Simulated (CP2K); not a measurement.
# C6HF5 (pentafluorobenzene), step by step

We compute a geometry optimisation (AM1), then a short trajectory (AM1) of C6HF5 (pentafluorobenzene). 

The calculation is run with CP2K 2026.2.

2 further runs of the same task are left out: 2 that didn't finish.

**Experimental background.**

From CRC Handbook of Chemistry and Physics, for the gas at 298.15 K: heat of formation -192.8 kcal/mol.

How close the calculation comes is told below.

## 1. The structure to begin with

C6HF5: 12 atoms, total charge 0, spin state singlet. As SMILES, `Fc1cc(F)c(F)c(F)c1F`. The shape is that of a GFN2-xTB optimisation. The run starts from this shape.

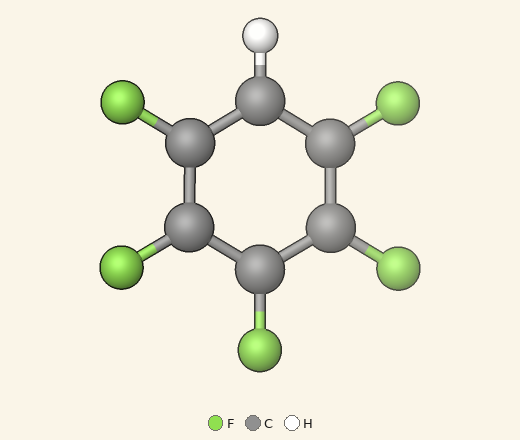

Viewed from a chosen angle; fluorine green, carbon grey, hydrogen white.

## 2. A structure relaxation at AM1 (run 1)

The input, mol.inp:

```
&GLOBAL
  PROJECT_NAME mol
  RUN_TYPE GEO_OPT
  PRINT_LEVEL LOW
&END
&FORCE_EVAL
  METHOD QUICKSTEP
  &DFT
    CHARGE 0
    MULTIPLICITY 1
    ! Quickstep
    &QS
      METHOD AM1
      EPS_DEFAULT 1.0E-10
      &SE
        &COULOMB
          CUTOFF [angstrom] 50
          RC_RANGE [angstrom] 0
        &END
        &EXCHANGE
          CUTOFF [angstrom] 50
          RC_RANGE [angstrom] 0
        &END
      &END
    &END
    &POISSON
      PERIODIC NONE
      POISSON_SOLVER ANALYTIC
    &END
    &SCF
      SCF_GUESS ATOMIC
      EPS_SCF 1.0E-06
      MAX_SCF 150
      ADDED_MOS 2
      &DIAGONALIZATION
        ALGORITHM STANDARD
      &END
      &MIXING
        METHOD DIRECT_P_MIXING
        ALPHA 0.4
      &END
    &END
    ! extra output
    &PRINT
      &MOMENTS
        PERIODIC F
        REFERENCE COM
        MAX_MOMENT 1
      &END
      &MULLIKEN OFF
      &END
      &HIRSHFELD OFF
      &END
    &END
  &END
  ! atoms, cell and kinds
  &SUBSYS
    ! vacuum box
    &CELL
      ABC [angstrom] 20.5 20.8 18.6
      PERIODIC NONE
    &END
    &COORD
      F      2.059940    -1.783320     0.026950
      C      1.057760    -0.904300     0.008260
      C      1.224890     0.304260    -0.644210
      C      0.180750     1.211850    -0.659920
      F      0.335450     2.378050    -1.286950
      C     -1.028220     0.925660    -0.030830
      F     -2.030790     1.803720    -0.048620
      C     -1.184490    -0.294350     0.623290
      F     -2.335770    -0.579470     1.228070
      C     -0.140730    -1.216030     0.645740
      F     -0.295270    -2.382050     1.272470
      H      2.156480     0.535980    -1.134240
    &END
    &TOPOLOGY
      &CENTER_COORDINATES
      &END
    &END
  &END
&END
&MOTION
  &GEO_OPT
    OPTIMIZER BFGS
    MAX_ITER 100
    MAX_FORCE 4.5E-04
    RMS_FORCE 3.0E-04
  &END
  &PRINT
    &TRAJECTORY
      &EACH
        GEO_OPT 1
      &END
    &END
    &FORCES ON
      &EACH
        GEO_OPT 1
      &END
    &END
    &RESTART OFF
    &END
    &RESTART_HISTORY OFF
    &END
  &END
&END
```

Launch:

```console
OMP_NUM_THREADS=1 cp2k.psmp -i mol.inp > mol.out 2>&1
```

Log (excerpt; [...] marks lines left out):

```text
CP2K| version string:                                       CP2K version 2026.2
[...]
 GLOBAL| Method name                                                        CP2K
[...]
 GLOBAL| Run type                                                        GEO_OPT
[...]
                             - Atoms:                                         12
[...]
                             - Spherical basis functions:                     45
[...]
 Number of electrons:                                                         60
[...]
     1 P_Mix/Diag. 0.40E+00    0.0     0.64919281      -105.0571115919 -1.05E+02
[...]
  *** SCF run converged in    17 steps ***
[...]
 ENERGY| Total FORCE_EVAL ( QS ) energy [hartree]           -117.843411868043489
[...]
 OPT| Step number                                                              0
[...]
 OPT| Total energy [hartree]                                     -117.8434118680
[...]
 OPT| Step number                                                              4
[...]
 OPT| Total energy [hartree]                                     -117.8512545201
[...]
 OPT| Step number                                                              5
[...]
 OPT| Total energy [hartree]                                     -117.8512546741
[...]
 ***                    GEOMETRY OPTIMIZATION COMPLETED                      ***
[...]
    10 DIIS/Diag.  0.40E-07    0.0     0.00000012      -117.8512546741 -2.10E-12
  *** SCF run converged in    10 steps ***
  Core-core repulsion energy [eV]:                           7923.89422283098065
  Core Hamiltonian energy [eV]:                             -5265.09385421268780
  Two-electron integral energy [eV]:                       -11731.39219506438894
  Electronic energy [eV]:                                  -11130.78995174488227
  Total energy [eV]:                                        -3206.89572891390117
  Atomic reference energy [eV]:                              3198.56214881900814
  Heat of formation [kcal/mol]:                              -192.17693761538757
[...]
 SE_DIPOLE| Moment [Debye]         -1.27399886      -0.31651911       0.66983853
 SE_DIPOLE| Derivative [a.u.]       0.00000000       0.00000000       0.00000000
 ENERGY| Total FORCE_EVAL ( QS ) energy [hartree]           -117.851254674107054
[...]
```

Wall time 1.2 s (1 thread of Intel Xeon Platinum 8488C (Sapphire Rapids), shared host); peak memory 0.19 GiB.

Step by step:

```
step  energy from the first frame kept (eV)  largest force (eV/Å)
   1                                 0.0000                0.5221
   2                                -0.0116                0.2762
   3                                -0.0135                0.0648
   4                                -0.0138                0.0100
   5                                -0.0139                0.0052
   6                                -0.0139                0.0052
```

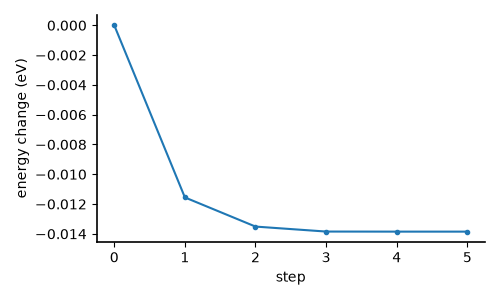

Energy along the run.

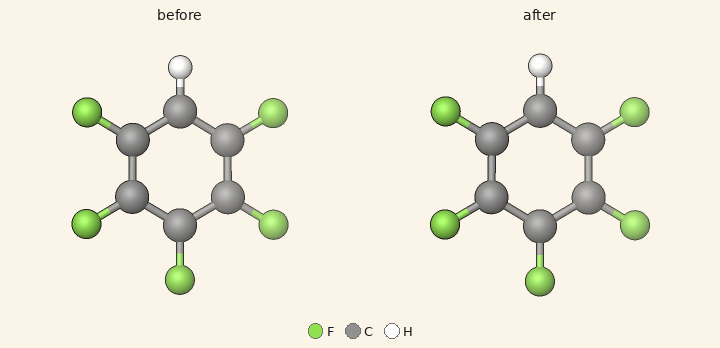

Before and after, at one scale.

After the run. Bond lengths: F1–C2 1.350 Å, C2–C3 1.401 Å, C3–C4 1.401 Å, C4–F5 1.350 Å, C4–C6 1.419 Å, C6–F7 1.349 Å, C6–C8 1.417 Å, C8–F9 1.348 Å, C2–C10 1.419 Å, C8–C10 1.417 Å, C10–F11 1.349 Å, C3–H12 1.101 Å. Some angles: F1–C2–C3 120.0°, F1–C2–C10 119.5°, C3–C2–C10 120.5°, C2–C3–C4 120.0°, C3–C4–F5 120.0°, C3–C4–C6 120.5°, F5–C4–C6 119.5°, C4–C6–F7 120.4°, C4–C6–C8 119.5°, F7–C6–C8 120.1°.

[end of part 1 of 2]
